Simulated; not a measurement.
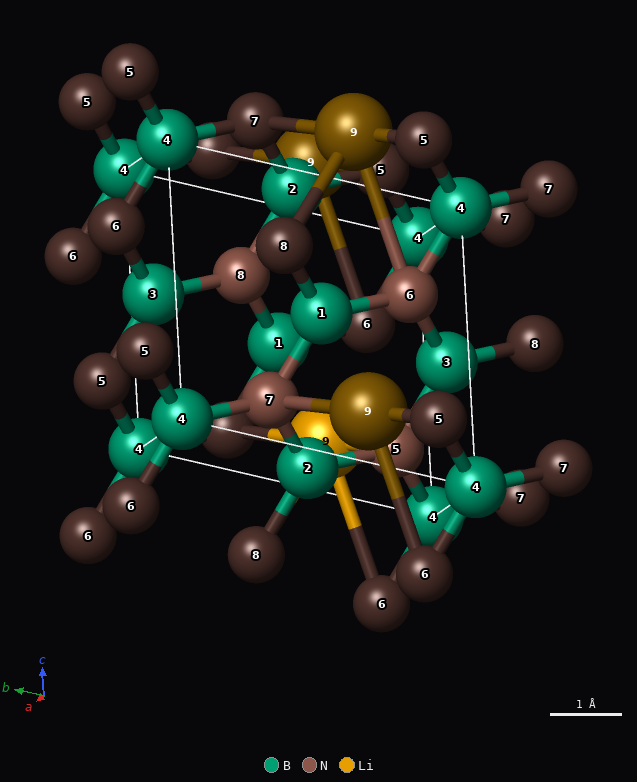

**Figure 1.** The structure (ball-and-stick view of the cell of the calculation, seen at an oblique angle; neighbours outside the cell are drawn fainter; atoms are numbered from 1 in the order of the input).

# LiB4N4 (charge +1): single-point calculation

System: LiB4N4 (defect cell, 9 atoms in the cell, total charge +1).
Method: DFT PBE+D3(BJ), scalar-relativistic, plane waves, PAW, PAW set soft_1, no spin polarisation.

The structure derives from a Materials Project entry. Figures and captions count atoms from 1; the log counts them from 0 in places.

Input file
```yaml
crystal:
  lattice:
    - [2.5053910927, 1.4464882218, -3.2975238896]
    - [0.0, -2.8929764436, -3.2975238896]
    - [-2.5053910927, 1.4464882218, -3.2975238896]
  atoms:
    - { symbol: B, position: [0.0003046137, 0.5003046137, 0.5003046137] }
    - { symbol: B, position: [0.5003046137, 0.5003046137, 0.0003046137] }
    - { symbol: B, position: [0.5003046137, 0.0003046137, 0.5003046137] }
    - { symbol: B, position: [0.0003046137, 0.0003046137, 0.0003046137] }
    - { symbol: "N", position: [0.6672623863, 0.1672623863, 0.1672623863] }
    - { symbol: "N", position: [0.1672623863, 0.1672623863, 0.6672623863] }
    - { symbol: "N", position: [0.1672623863, 0.6672623863, 0.1672623863] }
    - { symbol: "N", position: [0.6672623863, 0.6672623863, 0.6672623863] }
    - { symbol: Li, position: [0.8755957197, 0.3755957197, 0.1672623863] }
total_charge: 1
basis:
  ecutwfc: 420
kpoints:
  mp_grid: { grid: [6, 6, 6] }
hamiltonian:
  xc: pbe
  pseudopotentials: { kind: paw, paw: { folder: soft_1 } }
  dispersion: d3bj
scf:
  occupations: { method: gaussian, width: 0.05 }
output:
  forces: true
  stress: true
  eigenvalues: true
  write_density: true
  write_potential: true
  elf: true
  volumetric_format: npy
```

Hardware: 4 threads of AMD EPYC (Zen 5), 32 GiB of memory available, shared host.

Launch command:
```bash
dft run input.yaml --threads 4 --pin off --max-ram 8192MiB --backend cpu --events-out ev --progress --plain --runs-dir out
```

The program's output
```
Engine: dft, x86_64-unknown-linux-gnu
Pseudopotentials: kind: paw
Pseudopotential: B, paw, valence charge 3, recommended cutoff 420 eV (normal), [file]
Pseudopotential: N, paw, valence charge 5, recommended cutoff 420 eV (normal), [file]
Pseudopotential: Li, paw, valence charge 3, recommended cutoff 420 eV (normal), [file]
Functional definition: PBE
  parameter kappa = 0.804
  parameter beta = 0.06672455060314922
  exchange = pbe_x(kappa = kappa, mu = beta*pi^2/3)
  correlation = pbe_c(beta = beta)
Crystal: 9 atoms, lattice volume = 71.702 Å³
Basis set: ecut = 420 eV, 1421 PW (Γ), exchange–correlation on 60×60×60 points (8 copies of the dense FFT grid, shifted against one another)
Bands: 26, of which v1, the nominal top of the filled ones, is band 17 counted from 1 (16 counted from 0)
Symmetry: 2 space group operations
Space group: Cm (ITA 8), of the structure as read, at distance tolerance 4.2e-5 Å
k-points: 68 of 216 (time reversal used)
Non-local potential: B, projectors of the file, l = 0: 2, l = 1: 2, l = 2: 1
Non-local potential: N, projectors of the file, l = 0: 2, l = 1: 2, l = 2: 1
Non-local potential: Li, projectors of the file, l = 0: 3, l = 1: 2, l = 2: 1
PAW form: soft (Blöchl's): semilocal exchange-correlation on the pseudo side does not see the compensation charge
PAW one-centre angular grid: B, 110 points (default); XC on 64 Gauss nodes
PAW one-centre angular grid: N, 110 points (default); XC on 64 Gauss nodes
PAW one-centre angular grid: Li, 110 points (default); XC on 96 Gauss nodes
Initial density: superposition of atomic densities (chi_scale 0.1, normalization cell, long waves kept (reshape's long-wave potential 0.01 eV rms))
Initial wavefunctions: pseudopotential atomic-orbital guess
Functional: x = pbe(κ = 0.804, μ = 0.2195149727645171), c = pbe(β = 0.06672455060314922)
SCF iter   1: F=—  HF=-2389.986151 eV  |F-HF|=—  |Δ(HF+E_count)|=         —  Δρ=1.73e-1  dr2=2.19e1  ethr=3.10e-3  ⟨swp⟩=6.1  Hψ=9072  notcnv=0  defer=12
preconditioner: auto → none  [insulator: Δε(μ)=4.489 eV  Ē_g=17.204 eV  σ=0.050 eV  W_gap=1.00  n_scr=14 (ndim 8)  ℏωp=24.8 eV  f_vac=0.000  D(μ)=0.00/eV (n_scr^D=0)  ε∞_Penn≈3.1]
SCF iter   2: F=—  HF=-2382.352350 eV  |F-HF|=—  |Δ(HF+E_count)|=    7.63e0  Δρ=5.15e-2  dr2=1.45e0  ethr=3.10e-3  ⟨swp⟩=3.6  Hψ=4664  notcnv=0  defer=277
SCF iter   3: F=—  HF=-2381.955437 eV  |F-HF|=—  |Δ(HF+E_count)|=   3.97e-1  Δρ=1.49e-2  dr2=7.79e-2  ethr=3.10e-3  ⟨swp⟩=3.1  Hψ=3457  notcnv=0  defer=276
SCF iter   4: F=—  HF=-2381.958247 eV  |F-HF|=—  |Δ(HF+E_count)|=   2.81e-3  Δρ=1.73e-3  dr2=1.09e-3  ethr=2.29e-4  ⟨swp⟩=3.0  Hψ=3150  notcnv=0  defer=275
SCF iter   5: F=—  HF=-2381.958913 eV  |F-HF|=—  |Δ(HF+E_count)|=   6.66e-4  Δρ=2.49e-4  dr2=5.76e-5  ethr=3.21e-6  ⟨swp⟩=2.0  Hψ=2324  notcnv=0  defer=275
SCF iter   6: F=—  HF=-2381.958921 eV  |F-HF|=—  |Δ(HF+E_count)|=   7.55e-6  Δρ=5.45e-5  dr2=1.04e-6  ethr=1.69e-7  ⟨swp⟩=2.0  Hψ=2491  notcnv=0  defer=275
SCF iter   7: F=-2381.958922 eV  HF=-2381.958922 eV  |F-HF|=3.81e-8  |Δ(HF+E_count)|=   1.29e-6  Δρ=1.22e-5  dr2=7.53e-8  ethr=2.94e-10  ⟨swp⟩=16.6  Hψ=15631  notcnv=0
SCF 1 converged in 7 iterations: F = -2381.958922 eV  dr2 = 7.53e-8
  greatest PAW one-centre occupation: 1.000 electrons in one spin orbital (limit 2), on the Li atom at site 8 (counted from 0), in its partial waves of l = 0
SCF converged after 7 iterations
Free energy (F): -2381.958922 eV
Harris-Foulkes:  -2381.958922 eV  (|F-HF|=3.81e-8)
Internal energy: -2381.958922 eV  (E = F + TS)
E sigma→0 (E₀):  -2381.958922 eV
Fermi energy:    7.137809 eV
--- Per-component energies (eV) ---
  E_band       = -126.113383
  E_kinetic    = 737.163632
  E_local      = -1346.439314  (includes V_loc(G=0)·N_el)
  E_nonlocal   = 153.313084
  E_hartree    = 450.069416
  E_xc         = -370.867739
  E_vxc        = -457.651615  (∫ρ·V_xc dr)
  E_paw        = -852.207116  (= ΣΔE_a)
  E_vpaw       = -112.641359  (= ΣTr[D̂ρ^β])
  E_aug_tail   = 0.003937  (compensation charges beyond the density's cutoff)
  E_ewald      = -1151.463251
  E_disp       = -1.531573  (pairwise vdW)
  E_smearing   = -0.000000  (= −TS)
  E_closure    = 0.000000  (closes the sum)
  E_deformation_potential = 15.975603  (in the stress; not in F)
  Σ components = -2381.958922   (vs F -2381.958922, Δ=0.00e0)
--- Forces (eV/Å), atoms counted from 1 ---
  atom   1  B     -0.42080377     0.24295117    -2.07338477
  atom   2  B     -0.40474989    -1.69058578     2.24675597
  atom   3  B     -0.45174637     0.26081589     0.04032779
  atom   4  B      1.26171529     1.19581658     2.24675597
  atom   5  N     -1.87083472     1.08012693     4.62127363
  atom   6  N     -0.39712687    -0.18239274    -0.06256666
  atom   7  N     -0.13730902     0.07927540     0.30044704
  atom   8  N     -0.04060669     0.43511833    -0.06256666
  atom   9  Li     2.46149462    -1.42114458    -7.25705307
  max |Σ_I F_I| component: 3.26e-5 eV/Å
--- Stress (GPa, compression-positive) ---
       17.495696       2.148124      -5.949314
        2.148124      19.976136       3.434838
       -5.949372       3.434872      41.692481
  P = ⅓ Tr σ = 26.3881 GPa (263.881 kbar)
--- Band table (eV; the first three rows and the last of 68) ---
  k-point 0: bands = ["-38.5017", "-12.1103", "-9.2392", "-8.8286", "-8.7323", "-3.3130", "-3.2872", "-3.0108", "1.2701", "1.4201", "1.4565", "1.5662", "4.0411", "4.2848", "4.3301", "4.4646", "4.4758", "8.7007", "9.4912", "9.8449", "11.1214", "15.0189", "15.3170", "15.4080", "17.2891", "17.3361"]
  k-point 1: bands = ["-38.5016", "-11.9722", "-9.3800", "-9.0880", "-8.7572", "-3.0937", "-2.8562", "-2.6345", "1.0967", "1.1618", "1.3553", "1.5968", "3.5936", "3.8807", "4.0239", "4.2815", "4.2952", "9.1713", "9.8615", "10.5466", "11.4801", "15.2184", "15.6927", "15.8850", "17.2498", "17.8255"]
  k-point 2: bands = ["-38.5015", "-11.5680", "-10.0915", "-9.2170", "-8.8051", "-2.5346", "-2.2590", "-1.2505", "0.2687", "0.3352", "1.5992", "1.9952", "2.2924", "3.0667", "3.4167", "3.9410", "4.0705", "10.1127", "10.6233", "12.1167", "12.4649", "14.7589", "16.2730", "17.1405", "17.2161", "17.4583"]
  k-point 67: bands = ["-38.5011", "-11.9377", "-9.1763", "-8.9270", "-8.8055", "-3.5298", "-3.3701", "-3.1553", "-0.4372", "1.4633", "1.5113", "1.6418", "4.2269", "4.2949", "4.3219", "5.0350", "5.0632", "10.1806", "10.5139", "11.2441", "14.9295", "15.0690", "15.4249", "15.9175", "16.8953", "17.1887"]
```

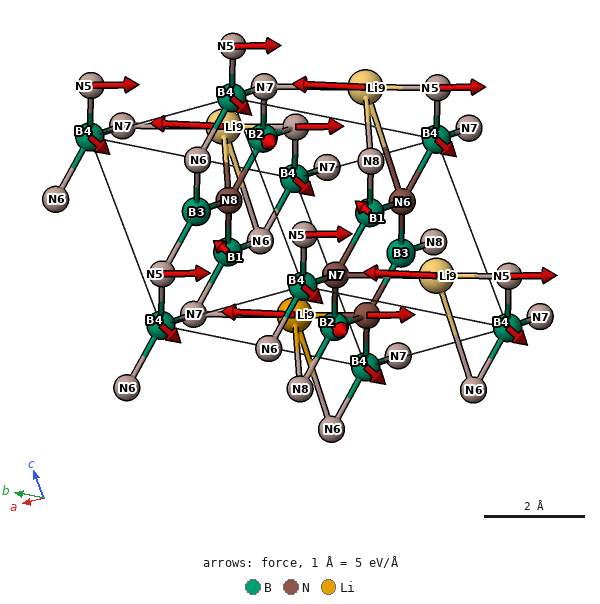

**Figure 2.** Forces on the atoms as red arrows (ball-and-stick view of the cell of the calculation, seen at an oblique angle; neighbours outside the cell are drawn fainter; atoms are numbered from 1 in the order of the input); the smallest are left out. The largest act on Li9 (7.79 eV/Å); N5 (5.10 eV/Å); B2, B4 (2.84 eV/Å). The geometry is not a stationary point of this energy.

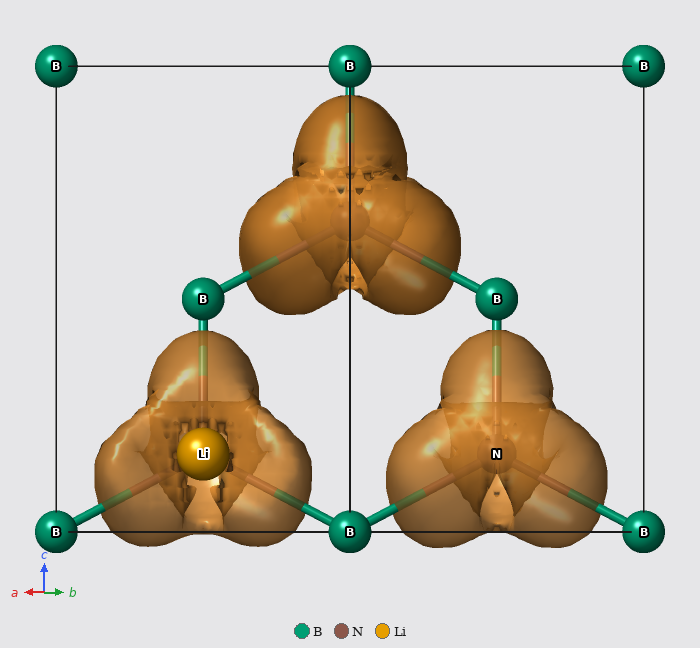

**Figure 3.** Isosurface of the electron localisation function at 0.75 (orange), seen along [110]. Core shells and regions of very low density are left out. Sticks mark near contacts. The outline is the calculation cell. Li–N (1.50 Å): the ELF is about 0.65 at the midpoint. In a PAW calculation such maps are meaningful between the atoms, not at the nuclei.

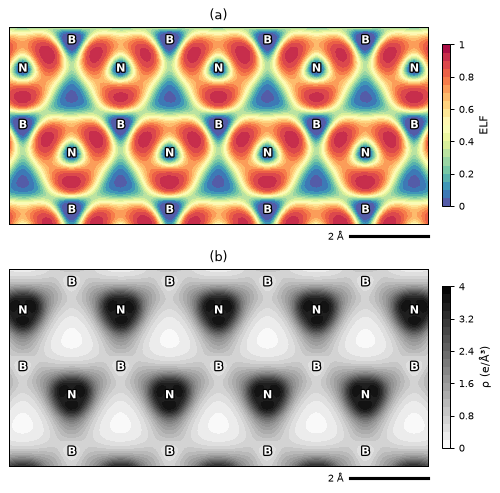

**Figure 4.** (a) ELF; (b) valence pseudo-density on the (111) plane of the calculation cell. B–N (1.45 Å): ρ at the midpoint is about 1.8 e/Å³; the ELF peaks at about 0.95 between the atoms (a polar covalent bond). Away from the nuclei the density in this plane falls to 0.13 e/Å³ at its lowest.

Key numbers

| quantity | value |
| --- | --- |
| outcome | converged |
| electrons treated | 34 |
| free energy | −2381.9589 eV |
| Fermi energy | 7.138 eV |
| gap on the k-point mesh | 3.13 eV |
| pressure | 26.39 GPa |
| largest force (length of the vector) | 7.794 eV/Å |
| wall time | 1.4 s (CPU time 5.2 s) |
| peak memory | 0.47 GiB |
